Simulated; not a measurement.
**Field-gradient calculation of SrGaSnH**

The run: field-gradient calculation of SrGaSnH (P3m1, 4 atoms in the cell). Method and program: DFT, LDA, PAW with the program's default frozen-core files, scalar-relativistic, no spin polarisation.

The structure derives from an entry of the Crystallography Open Database. Its volume is 1.06 times that of the source entry. It belongs to a series of runs on one base structure; here: volume scaled by 1.06, PAW files. Figures and captions count atoms from 1; the log counts them from 0 in places.

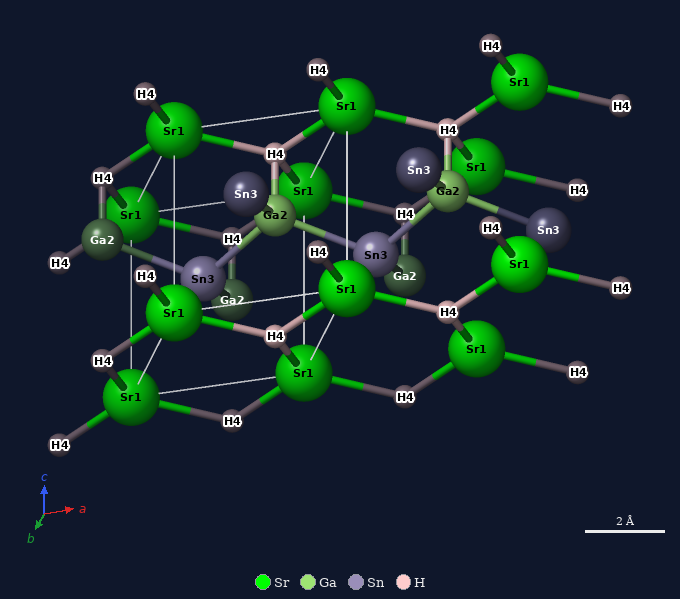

*The structure as given in the input (ball-and-stick view of the cell of the calculation, repeated 2 × 1 × 1, seen at an oblique angle; neighbours outside the cell are drawn fainter; atoms are numbered from 1 in the order of the input). An atom can appear more than once, as a periodic image.*

The input
```yaml
crystal:
  lattice:
    - [4.5708244044, 0.0, 0.0]
    - [-2.2854122022, 3.9584500504, 0.0]
    - [0.0, 0.0, 5.2930140838]
  atoms:
    - { symbol: Sr, position: [0.0, 0.0, 0.0] }
    - { symbol: Ga, position: [0.6666666667, 0.3333333333, 0.6006] }
    - { symbol: Sn, position: [0.3333333333, 0.6666666667, 0.4521] }
    - { symbol: H, position: [0.6666666667, 0.3333333333, 0.9366] }
kpoints:
  mp_grid: { grid: [7, 7, 5] }
scf:
  occupations: { method: fermi_dirac, width: 0.03 }
hamiltonian:
  xc: lda
  pseudopotentials: { kind: paw }
output:
  forces: true
  stress: true
  eigenvalues: true
  efg: { contact_densities: true }
```

Run on 1 thread of Arm Neoverse V1, 112 GiB of memory available, shared host.

Launched with:
```bash
dft run input.yaml --threads 1 --pin off --max-ram 4096MiB --backend cpu --events-out ev --progress --plain --runs-dir out
```

Log
```
Sr, Sn: output.efg is read without spin–orbit coupling, which moves field gradients at and beside such atoms by some per cent and up to a factor of two; PAW files take it under magnetization.noncollinear and magnetization.spin_orbit
Engine: dft, aarch64-unknown-linux-gnu
Pseudopotentials: kind: paw
Pseudopotential: Sr, paw, valence charge 10, recommended cutoff 420 eV (normal), Sr.paw
Pseudopotential: Ga, paw, valence charge 13, recommended cutoff 420 eV (normal), Ga.paw
Pseudopotential: Sn, paw, valence charge 14, recommended cutoff 420 eV (normal), Sn.paw
Pseudopotential: H, paw, valence charge 1, recommended cutoff 420 eV (normal), H.paw
Functional definition: SPW92
  exchange = slater_x
  correlation = pw_c
Crystal: 4 atoms, lattice volume = 95.769 Å³
Basis set: ecut = 420 eV, 1883 PW (Γ)
Bands: 23, of which v1, the nominal top of the filled ones, is band 19 counted from 1 (18 counted from 0)
Symmetry: 6 space group operations
Space group: P3m1 (ITA 156), of the structure as read, at distance tolerance 4.6e-5 Å
k-points: 32 of 245 (time reversal used)
Non-local potential: Sr, projectors of the file, l = 0: 3, l = 1: 2, l = 2: 2
Non-local potential: Ga, projectors of the file, l = 0: 2, l = 1: 2, l = 2: 3, l = 3: 1
Non-local potential: Sn, projectors of the file, l = 0: 2, l = 1: 2, l = 2: 2, l = 3: 2
Non-local potential: H, projectors of the file, l = 0: 2, l = 1: 1
PAW form: soft (Blöchl's): semilocal exchange-correlation on the pseudo side does not see the compensation charge
PAW frozen core: Sr, regenerated for the run's functional, and the local potential with it (the file was generated under x = pbe(κ = 0.804, μ = 0.2195149727645171), c = pbe(β = 0.06672455060314922))
PAW frozen core: Ga, regenerated for the run's functional, and the local potential with it (the file was generated under x = pbe(κ = 0.804, μ = 0.2195149727645171), c = pbe(β = 0.06672455060314922))
PAW frozen core: Sn, regenerated for the run's functional, and the local potential with it (the file was generated under x = pbe(κ = 0.804, μ = 0.2195149727645171), c = pbe(β = 0.06672455060314922))
PAW one-centre angular grid: Sr, 110 points (default); XC on 64 Gauss nodes
PAW one-centre angular grid: Ga, 590 points (default); XC on 64 Gauss nodes
PAW one-centre angular grid: Sn, 590 points (default); XC on 64 Gauss nodes
PAW one-centre angular grid: H, 110 points (default); XC on 64 Gauss nodes
Initial density: superposition of atomic densities (neutral atoms: chi_scale 0, normalization atom), corrected by the library's trained network
Initial wavefunctions: pseudopotential atomic-orbital guess
Functional: x = slater, c = lda
SCF iter   1: F=—  HF=-13048.315959 eV  |F-HF|=—  |Δ(HF+E_count)|=         —  Δρ=7.21e-3  dr2=3.38e-2  ethr=1.77e-3  ⟨swp⟩=7.9  Hψ=4196  notcnv=0
preconditioner: auto → Resta (q_TF=auto, 2.339 Å⁻¹)  ε∞=2.9  [insulator: Δε(μ)=0.355 eV  Ē_g=16.372 eV  σ=0.030 eV  W_gap=0.99  n_scr=20 (ndim 8)  ℏωp=22.8 eV  f_vac=0.000  D(μ)=0.01/eV (n_scr^D=0)  ε∞_Penn≈2.9]
SCF iter   2: F=—  HF=-13048.305717 eV  |F-HF|=—  |Δ(HF+E_count)|=   1.02e-2  Δρ=3.16e-3  dr2=6.12e-3  ethr=8.90e-5  ⟨swp⟩=2.2  Hψ=1248  notcnv=0
SCF iter   3: F=—  HF=-13048.304292 eV  |F-HF|=—  |Δ(HF+E_count)|=   1.42e-3  Δρ=4.51e-4  dr2=1.81e-4  ethr=1.61e-5  ⟨swp⟩=3.0  Hψ=1348  notcnv=0
SCF iter   4: F=—  HF=-13048.304291 eV  |F-HF|=—  |Δ(HF+E_count)|=   1.82e-6  Δρ=2.36e-4  dr2=4.10e-5  ethr=4.76e-7  ⟨swp⟩=2.0  Hψ=1324  notcnv=0
SCF iter   5: F=—  HF=-13048.304267 eV  |F-HF|=—  |Δ(HF+E_count)|=   2.39e-5  Δρ=7.00e-5  dr2=4.58e-6  ethr=1.08e-7  ⟨swp⟩=2.0  Hψ=1055  notcnv=0
SCF iter   6: F=—  HF=-13048.304265 eV  |F-HF|=—  |Δ(HF+E_count)|=   1.87e-6  Δρ=1.94e-5  dr2=5.73e-7  ethr=1.21e-8  ⟨swp⟩=2.2  Hψ=1199  notcnv=0
SCF iter   7: F=-13048.304265 eV  HF=-13048.304265 eV  |F-HF|=1.08e-8  |Δ(HF+E_count)|=   4.45e-8  Δρ=6.66e-6  dr2=6.11e-8  ethr=2.63e-10  ⟨swp⟩=7.1  Hψ=3588  notcnv=0
SCF 1 converged in 7 iterations: F = -13048.304265 eV  dr2 = 6.11e-8
  greatest PAW one-centre occupation: 0.994 electrons in one spin orbital (limit 2), on the Ga atom at site 1 (counted from 0), in its partial waves of l = 2
```

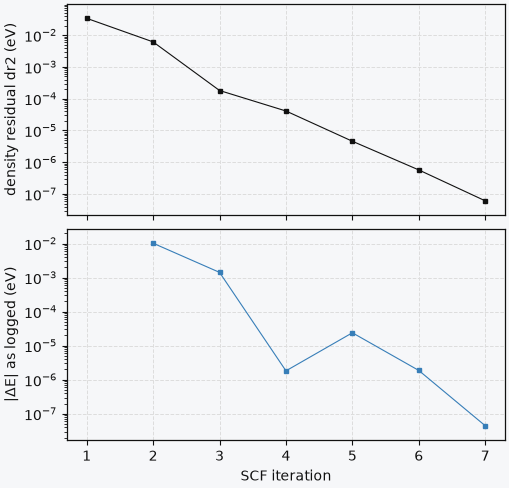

*Convergence of the self-consistent field: density residual dr2 and size of the energy change against the SCF iteration.*

The residual falls at every step.

```
SCF converged after 7 iterations
Free energy (F): -13048.304265 eV
Harris-Foulkes:  -13048.304265 eV  (|F-HF|=1.08e-8)
Internal energy: -13048.304213 eV  (E = F + TS)
E sigma→0 (E₀):  -13048.304239 eV
Entropy (-TS):   -0.000052 eV (-0.013 meV/atom)
Fermi energy:    7.584305 eV
--- Per-component energies (eV) ---
  E_band       = -295.034307
  E_kinetic    = 559.778130
  E_local      = -4029.382118  (includes V_loc(G=0)·N_el)
  E_nonlocal   = 604.001580
  E_hartree    = 1855.941756
  E_xc         = -626.583827
  E_vxc        = -328.498466  (∫ρ·V_xc dr)
  E_paw        = -8504.995579  (= ΣΔE_a)
  E_vpaw       = -812.819361  (= ΣTr[D̂ρ^β])
  E_aug_tail   = -0.001193  (compensation charges beyond the density's cutoff)
  E_ewald      = -2909.510476
  E_core_change = 2.447514  (= ΣΔE_core)
  E_smearing   = -0.000052  (= −TS)
  E_closure    = -0.000000  (closes the sum)
  Σ components = -13048.304265   (vs F -13048.304265, Δ=0.00e0)
--- Forces (eV/Å), atoms counted from 1 ---
  atom   1  Sr     0.00000000     0.00000000    -0.06897209
  atom   2  Ga     0.00000000     0.00000000     0.09349610
  atom   3  Sn     0.00000000    -0.00000000     0.16146924
  atom   4  H      0.00000000    -0.00000000    -0.18599563
  max |Σ_I F_I| component: 2.38e-6 eV/Å
--- Stress (GPa, compression-positive) ---
       -6.113765       0.000000       0.000000
        0.000000      -6.113765       0.000000
        0.000000       0.000000      -5.024422
  P = ⅓ Tr σ = -5.7507 GPa (-57.507 kbar)
--- PAW observables at the nuclei: V_zz in 10²¹ V/m², potentials from the cell's mean, atoms counted from 1 ---
  atom   1  Sr V_zz =    +2.408204   η = 0.0000   by run symmetry: allowed
            electrostatic potential = -5507.825195 V   contact ρ = 399265.218204 e/Å³
  atom   2  Ga V_zz =    +2.935099   η = 0.0000   by run symmetry: allowed
            electrostatic potential = -4130.665106 V   contact ρ = 186476.725100 e/Å³
  atom   3  Sn V_zz =   -10.676194   η = 0.0000   by run symmetry: allowed
            electrostatic potential = -8170.455424 V   contact ρ = 1231447.409733 e/Å³
  atom   4  H  V_zz =    +0.314335   η = 0.0000   by run symmetry: allowed
            electrostatic potential = -42.220054 V   contact ρ = 2.523277 e/Å³
--- Band table (eV; the first three rows and the last of 32) ---
  k-point 0: bands = ["-28.4512", "-13.4574", "-13.4574", "-13.3921", "-13.3921", "-13.3793", "-10.5204", "-10.4187", "-10.4187", "-7.5663", "-7.5131", "-7.5131", "-7.4873", "-7.4873", "-2.0210", "2.7085", "5.5154", "6.9449", "6.9449", "7.9747", "10.3044", "10.3044", "10.5776"]
  k-point 1: bands = ["-28.4511", "-13.4573", "-13.4573", "-13.3923", "-13.3923", "-13.3789", "-10.5284", "-10.4181", "-10.4181", "-7.5653", "-7.5132", "-7.5132", "-7.4873", "-7.4873", "-1.8851", "2.1857", "5.9965", "7.0913", "7.0913", "8.0763", "9.6224", "9.6224", "10.5632"]
  k-point 2: bands = ["-28.4509", "-13.4572", "-13.4572", "-13.3928", "-13.3928", "-13.3783", "-10.5412", "-10.4172", "-10.4172", "-7.5636", "-7.5135", "-7.5135", "-7.4873", "-7.4873", "-1.6207", "1.4704", "6.8448", "7.4178", "7.4178", "7.7519", "8.9673", "8.9673", "10.0585"]
  k-point 31: bands = ["-28.4464", "-13.4566", "-13.4533", "-13.3954", "-13.3931", "-13.3733", "-10.5146", "-10.5005", "-10.4699", "-7.5508", "-7.5224", "-7.5097", "-7.4889", "-7.4807", "0.0477", "0.8945", "3.5868", "4.7680", "6.0144", "9.1391", "10.2441", "10.6974", "11.1602"]
```

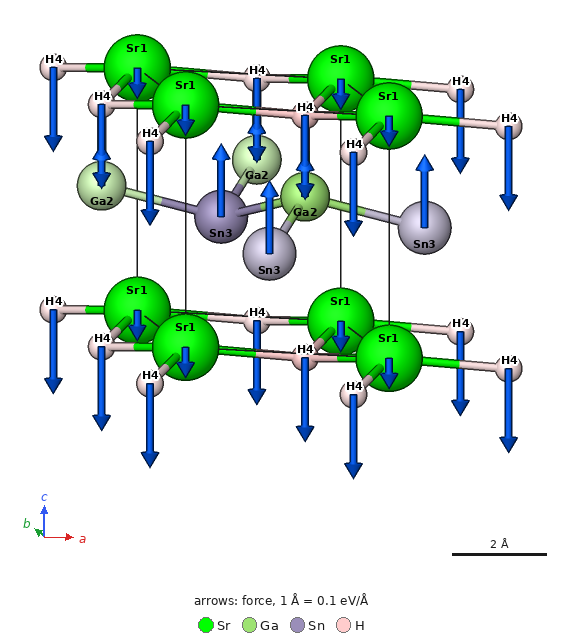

*Forces on the atoms as blue arrows (ball-and-stick view of the cell of the calculation, seen slightly off an axis; neighbours outside the cell are drawn fainter; atoms are numbered from 1 in the order of the input).*

The largest act on H4 (0.19 eV/Å); Sn3 (0.16 eV/Å); Ga2 (0.09 eV/Å); Sr1 (0.07 eV/Å). The geometry is not a stationary point of this energy.

Key numbers

- outcome: converged
- space group (tolerance 0.01 Å): P3m1 (156)
- electrons treated: 38
- free energy: −13048.3043 eV
- Fermi energy: 7.584 eV
- pressure: −5.75 GPa
- field gradient V_zz (10²¹ V/m²): Sr 2.41, Ga 2.94, Sn −10.68, H 0.31
- largest force (length of the vector): 0.186 eV/Å
- wall time: 11 s
- peak memory: 0.4 GiB

The program warns: the field gradients leave out spin–orbit coupling. The cell is under a tension of 5.8 GPa at this level, so it is not at its equilibrium volume.
